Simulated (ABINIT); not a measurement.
# Beyond one shot: YOF (P4/nmm), part 3 of 3

Aim: iterate the self-energy on YOF (P4/nmm) and follow the gap from cycle to cycle.

ABINIT 10.8.3; LDA and many-body steps on it, plane waves. Known limits of the many-body steps: not at the basis limit; no spin-orbit coupling; coarse k mesh.

So far. Step 10 (evGW, cycle 1): Against G0W0 in ABINIT (4×4×2 mesh, 98 bands, screening to 130.6 eV, Godby-Needs plasmon pole), the gap moves by +0.692 eV. Step 13 (evGW, cycle 2): Against the cycle before, the gap moves by +0.048 eV.

### Step 14. Screening, 4×4×2 mesh, 98 bands, screening to 130.6 eV

This step: RPA screening on LDA, plane waves, norm-conserving pseudopotentials.

run.abi reads:

```
acell 3*1.0 Angstrom
rprim 
  3.832268950000 0.000000000000 0.000000000000
  0.000000000000 3.832268950000 0.000000000000
  0.000000000000 0.000000000000 5.446658780000
ntypat 3
znucl 39 8 9
natom 6
typat 1 1 2 2 3 3
xred 
  0.500000000000 0.000000000000 0.711475520000
  0.000000000000 0.500000000000 0.288524480000
  0.000000000000 0.000000000000 0.500000000000
  0.500000000000 0.500000000000 0.500000000000
  0.500000000000 0.500000000000 0.000000000000
  0.000000000000 0.000000000000 0.000000000000
pp_dirpath "pseudos"
pseudos "Y.upf, O.upf, F.upf"
ecut 36
ngkpt 4 4 2
nshiftk 1
shiftk 0 0 0
kptopt 1
chksymbreak 0
istwfk *1
occopt 1
irdwfk 1
optdriver 3
nband 98
ecuteps 4.8
inclvkb 2
awtr 1
symchi 1
gwcalctyp 10
mbpt_sciss 3.224 eV
nqptdm 1
qptdm 
  0 0 0
indata_prefix "in"
outdata_prefix "out"
tmpdata_prefix "tmp"
```

Started as:

```bash
OMP_NUM_THREADS=1 mpirun -n 4 abinit run.abi > log
```

Numbers of over 12 decimals in the logs are rounded to 6 here.

What it wrote:

```text
.Version 10.8.3 of ABINIT. v10.8.2 released Aug 2026.

 Symmetries : space group P4/n m m (#129); Bravais tP (primitive tetrag.)
[... echo of the input left out ...]
== DATASET  1 ==================================================================
-   mpi_nproc: 4, omp_nthreads: 1 (-1 if OMP is not activated)

--- !DatasetInfo
iteration_state: {dtset: 1, }
dimensions: {natom: 6, nkpt: 12, mband: 98, nsppol: 1, nspinor: 1, nspden: 1, mpw: 5612, }
cutoff_energies: {ecut:  36.0, pawecutdg:  -1.0, }
[...]
[... chi0 elements left out ...]
 For q-point:  0.000010 0.000020 0.000030
  dielectric constant =   2.7740
  dielectric constant without local fields =   3.0137

  Average fulfillment of the sum rule on Im[epsilon] for q-point    1 :     58.57  [%]
[... wings left out ...]
== END DATASET(S) ==============================================================
================================================================================

 -outvars: echo values of variables after computation  --------
           etotal      0.0000000000E+00
            nband          98
             nkpt          12
          spgroup         129
 [... the other variables as echoed above ...]

 Calculation completed.
```

The job ended after 26 s (4 MPI ranks of Arm Neoverse V2, shared host; peak memory 1.7 GiB; 1.7 min of CPU time).

Numbers from this step:

```yaml
eps_infinity_with_local_fields_on_this_mesh_along_the_program_s_q_direction: 2.774
the_same_without_local_fields: 3.014
plasma_frequency: 28.76 eV
plane_waves_in_the_screening_matrix: 263
```

This screening uses the functional's bands under a rigid shift, the mean opening of the cycle before.

### Step 15. Screening, 4×4×2 mesh, 98 bands, screening to 130.6 eV

This step: RPA screening on LDA from quasiparticle energies, plane waves, norm-conserving pseudopotentials.

Changes to run.abi since step 14:

```diff
@@ -33,7 +33,17 @@
 symchi 1
+irdqps 1
 gwcalctyp 10
-mbpt_sciss 3.224 eV
-nqptdm 1
+nqptdm 11
 qptdm 
-  0 0 0
+  0.2500000000 0.0000000000 0.0000000000
+  0.5000000000 0.0000000000 0.0000000000
+  0.2500000000 0.2500000000 0.0000000000
+  0.5000000000 0.2500000000 0.0000000000
+  0.5000000000 0.5000000000 0.0000000000
+  0.0000000000 0.0000000000 0.5000000000
+  0.2500000000 0.0000000000 0.5000000000
+  0.5000000000 0.0000000000 0.5000000000
+  0.2500000000 0.2500000000 0.5000000000
+  0.5000000000 0.2500000000 0.5000000000
+  0.5000000000 0.5000000000 0.5000000000
 indata_prefix "in"
```

mrgscr.stdin reads:

```
2
merged
q0_SCR
out_SCR
1
```

Started as:

```bash
OMP_NUM_THREADS=1 mpirun -n 4 abinit run.abi > log; mrgscr < mrgscr.stdin
```

What it wrote:

```text
.Version 10.8.3 of ABINIT. v10.8.2 released Aug 2026.

 Symmetries : space group P4/n m m (#129); Bravais tP (primitive tetrag.)
[... echo of the input left out ...]
== DATASET  1 ==================================================================
-   mpi_nproc: 4, omp_nthreads: 1 (-1 if OMP is not activated)

--- !DatasetInfo
iteration_state: {dtset: 1, }
dimensions: {natom: 6, nkpt: 12, mband: 98, nsppol: 1, nspinor: 1, nspden: 1, mpw: 5612, }
cutoff_energies: {ecut:  36.0, pawecutdg:  -1.0, }
[...]
q-point number  1        q = ( 0.250000, 0.000000, 0.000000) [r.l.u.]
--------------------------------------------------------------------------------
[... chi0 elements left out ...]
  Average fulfillment of the sum rule on Im[epsilon] for q-point    2 :     70.25  [%]

--------------------------------------------------------------------------------
  q-point number  2        q = ( 0.500000, 0.000000, 0.000000) [r.l.u.]
--------------------------------------------------------------------------------
[... chi0 elements left out ...]
  Average fulfillment of the sum rule on Im[epsilon] for q-point    3 :     62.74  [%]

 [... 9 further q-points ...]
```

Run time: 54 s. Hardware: 4 MPI ranks; peak memory 1.6 GiB; 3.6 min of CPU time.

Numbers from this step:

```yaml
plasma_frequency: 28.76 eV
plane_waves_in_the_screening_matrix: 263
```

This screening reads the quasiparticle levels of the cycle before.

### Step 16. evGW, cycle 3

This step: evGW on LDA, plane waves, norm-conserving pseudopotentials.

Changes to run.abi since step 15:

```diff
@@ -27,12 +27,10 @@
 irdwfk 1
-optdriver 3
+optdriver 4
 nband 98
-ecuteps 4.8
-inclvkb 2
-awtr 1
-symchi 1
-irdqps 1
 gwcalctyp 10
-nqptdm 11
-qptdm 
+ecutsigx 36
+symsigma 1
+nkptgw 12
+kptgw 
+  0.0000000000 0.0000000000 0.0000000000
   0.2500000000 0.0000000000 0.0000000000
@@ -48,2 +46,19 @@
   0.5000000000 0.5000000000 0.5000000000
+bdgw 
+  13 30
+  13 30
+  13 30
+  13 30
+  13 30
+  13 30
+  13 30
+  13 30
+  13 30
+  13 30
+  13 30
+  13 30
+ecuteps 4.8
+irdscr 1
+ppmodel 1
+irdqps 1
 indata_prefix "in"
```

Started as:

```bash
OMP_NUM_THREADS=1 mpirun -n 4 abinit run.abi > log
```

What it wrote:

```text
.Version 10.8.3 of ABINIT. v10.8.2 released Aug 2026.

 Symmetries : space group P4/n m m (#129); Bravais tP (primitive tetrag.)
[... echo of the input left out ...]
== DATASET  1 ==================================================================
-   mpi_nproc: 4, omp_nthreads: 1 (-1 if OMP is not activated)

--- !DatasetInfo
iteration_state: {dtset: 1, }
dimensions: {natom: 6, nkpt: 12, mband: 98, nsppol: 1, nspinor: 1, nspden: 1, mpw: 5612, }
cutoff_energies: {ecut:  36.0, pawecutdg:  -1.0, }
[...]
.  kptgw no:  3; Maximum DeltaE = (   0.005   0.000) for band index:  9
[...]
.  kptgw no: 11; Maximum DeltaE = (  -0.003   0.000) for band index: 16
.  kptgw no: 12; Maximum DeltaE = (  -0.004   0.000) for band index: 17

== END DATASET(S) ==============================================================
================================================================================

 -outvars: echo values of variables after computation  --------
           etotal      0.0000000000E+00
            nband          98
             nkpt          12
          spgroup         129
 [... the other variables as echoed above ...]

 Calculation completed.
```

Run time: 5.1 min. Hardware: 4 MPI ranks; peak memory 2.3 GiB; 21 min of CPU time.

This step gave:

```yaml
quasiparticle_gap_on_the_mesh: 7.384 eV
gap_of_the_density_functional_on_the_mesh: 4.823 eV
k_of_the_valence_top: 0.25, 0.25, 0.5
k_of_the_conduction_bottom: 0, 0, 0
least_direct_quasiparticle_gap_on_the_computed_points: 7.651 eV
```

Against the cycle before, the gap moves by +0.004 eV.

### Step 17. Side by side

Times are wall times on 4 MPI ranks of Arm Neoverse V2, shared host, good to a factor of about two. A run's time includes the screening step that it read.

```
           run   mesh  bands  screening cutoff (eV)  DFT gap (eV)  gap on the mesh (eV)  direct (eV)  ε∞ used     time
          G0W0  4×4×2     98                  130.6         4.823                 6.640        6.910     3.27     88 s
evGW0, cycle 1  4×4×2     98                  130.6         4.823                 6.968        7.241     3.27  6.3 min
evGW0, cycle 2  4×4×2     98                  130.6         4.823                 6.886        7.154     3.27  6.3 min
evGW0, cycle 3  4×4×2     98                  130.6         4.823                 6.883        7.153     3.27  6.3 min
 evGW, cycle 1  4×4×2     98                  130.6         4.823                 7.332        7.599     2.84  6.4 min
 evGW, cycle 2  4×4×2     98                  130.6         4.823                 7.380        7.647     2.78  6.5 min
 evGW, cycle 3  4×4×2     98                  130.6         4.823                 7.384        7.651     2.77  6.5 min
```

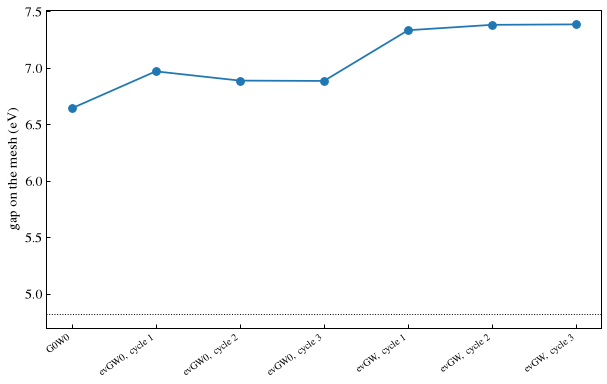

The gap through the cycles; the dotted line is the starting gap.

### Step 18. Summary of results

| Property | Result |
| --- | --- |
| G0W0 | 6.640 eV |
| evGW0, cycle 1 | 6.968 eV |
| evGW0, cycle 2 | 6.886 eV |
| evGW0, cycle 3 | 6.883 eV |
| evGW, cycle 1 | 7.332 eV |
| evGW, cycle 2 | 7.380 eV |
| evGW, cycle 3 | 7.384 eV |
| known limits | not at the basis limit; no spin-orbit coupling; coarse k mesh |

**Reading.** Only the bands that the input lists are updated; the others, empty or deep, keep the functional's energies or take a rigid shift. The evGW loop starts from the last levels of evGW0, so its cycles and time come on top of those. evGW0 ends at 6.88 eV, +0.24 eV from G0W0, after 3 cycles that took 15 min beside the first screening; the last moved the gap by 0.003 eV. evGW ends at 7.38 eV, +0.74 eV from G0W0, after 3 cycles that took 19 min beside the first screening; the last moved the gap by 0.004 eV. The first cycle of evGW0 takes the full correction, without the factor Z, so it overshoots the one-shot value. Bands and cutoff are finite, so the gap is not at the basis limit. The miss can reach some tenths of an eV and take either sign; the mesh is an error of its own. The 4×4×2 mesh is coarse for this cell, which bears on the long-range parts of exchange and screening. In the updated screening the q = 0 part is built from Kohn-Sham bands under a rigid shift, the other q from the quasiparticle levels. The many-body steps are scalar-relativistic: spin-orbit coupling is not in them.

[Paths, hosts, dates, memory and timing lines, banners, echoed tables and standing remarks are left out of the program output.]

[Logs are printed without paths, hosts, clocks, repeated set-up lines and the standing remarks that a program may print on its own settings, such as how far it seeks lower states.]

[Runs of the session that timed out or met a known fault of the program may be left out.]

[Hosts, paths, dates, database ids (printed as entryN), source tags and the programs' standing remarks are cut or masked in the printed files.]

[G0W0 gaps are taken among the corrected bands and points alone; a level outside them can change the order at an edge.]

[Where the unnamed code stands beside ABINIT at settings called matched, ABINIT's density can come from a denser mesh and the files from another edition; pairs whose starting gaps differed by over 0.03 eV were left out, so agreement reads better than it is.]
